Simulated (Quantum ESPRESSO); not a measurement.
# Atomic motion in the optical modes of BaLiF₃

BaLiF₃ (space group Pm3̄m, No. 221), with a = 3.892 Å. The arrows show how the atoms move in three of the vibrations at the zone centre; half a period later all arrows turn round. Modes computed with LDA in Quantum ESPRESSO (a plane-wave cutoff of 1252 eV and 8 × 8 × 8 k-points), at the computed lattice constants.

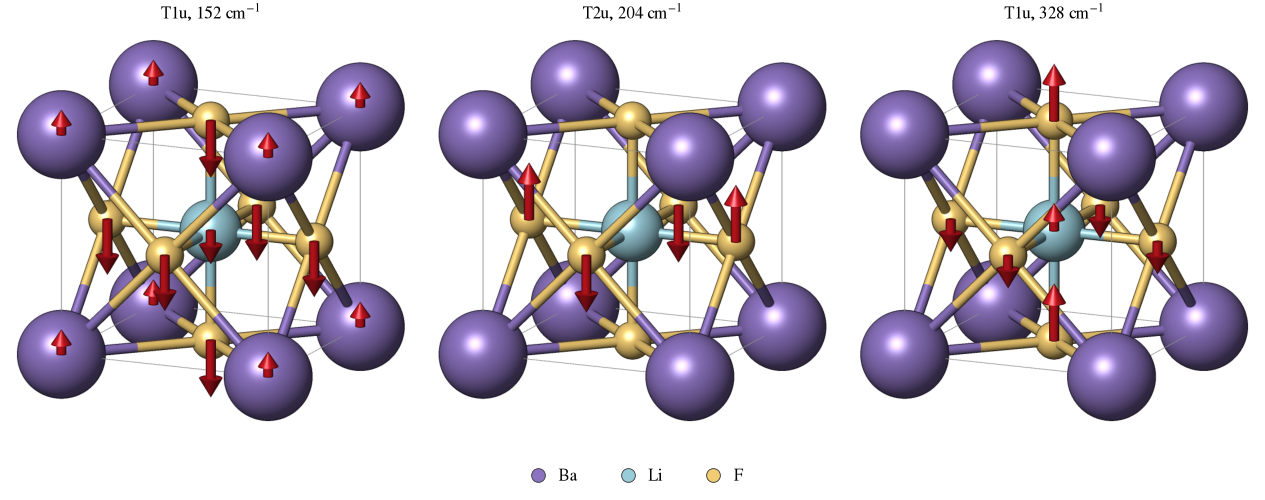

- The T1u mode at 152 cm⁻¹ is threefold, so the motion can also point elsewhere; in it F has 66 % of the kinetic energy. It absorbs infrared light.
- The T2u mode at 204 cm⁻¹ is threefold, so the motion can also point elsewhere; in it the Ba atom and the Li atom stay at rest and the F atoms move. It absorbs no infrared light.
- The T1u mode at 328 cm⁻¹ is threefold, so the motion can also point elsewhere; in it only Li and F atoms move. It absorbs infrared light.
- For polar vibrations these are the transverse frequencies; the longitudinal partner, which the crystal's own electric field lifts, lies higher.

The run says nothing on whether this crystal structure is the stable one.

Measured cost of this study's runs, whether or not they are used above (LDA, BaLiF3, 5 atoms, k-mesh 8×8×8, cutoff 92 Ry), on shared hosts:

| program | run | hardware | wall time |
| --- | --- | --- | --- |
| Quantum ESPRESSO's pw.x | SCF | 4 MPI ranks of Intel Xeon Platinum 8488C (Sapphire Rapids) | 21 s |
| Quantum ESPRESSO's ph.x | phonons by linear response | 4 MPI ranks of Intel Xeon Platinum 8488C (Sapphire Rapids) | 11 min |
| Quantum ESPRESSO's dynmat.x | zone-centre modes, IR and Raman | 1 thread of Intel Xeon Platinum 8488C (Sapphire Rapids) | 0.78 s |

Each time is that of one step. Some steps read the files of earlier runs, which need not all be listed here.

[This study's Quantum ESPRESSO runs used version 7.5.]
